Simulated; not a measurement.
# Unstable phonons of H₂

H₂, tetragonal, space group I4/mmm (No. 139), a = 3.554 Å and c = 4.481 Å. The plot shows phonons computed with PBEsol by density-functional perturbation theory on 4 × 4 × 4 wavevectors, at the computed lattice constants.

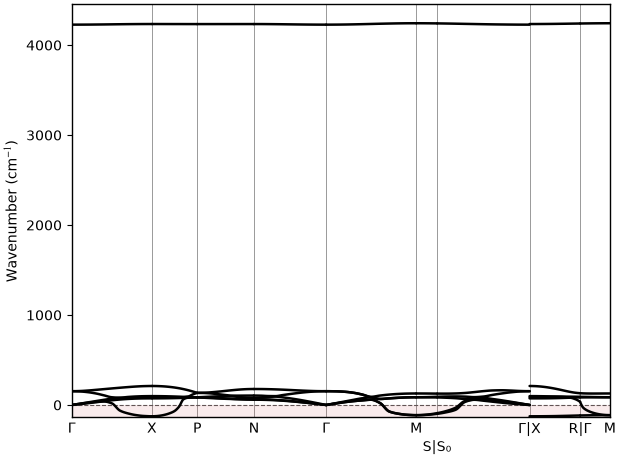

What lies below zero in the plot are imaginary frequencies. Two branches dip below zero; the softest mode has 126i cm⁻¹, at X. In the harmonic approximation the energy therefore falls when the atoms are displaced along that mode, so this structure of H₂ isn't a minimum of the energy with PBEsol. Interpolated over the whole Brillouin zone, roughly 8 % of the modes are imaginary.

Whether H₂ takes this structure at room conditions isn't tested here.

The run (DFPT phonons, PBEsol, H, 2 atoms, k-mesh 12×12×12, cutoff 420 eV, q-mesh 4×4×4) took 24 s on 4 threads of Intel Xeon 6975P-C (Granite Rapids), shared host.
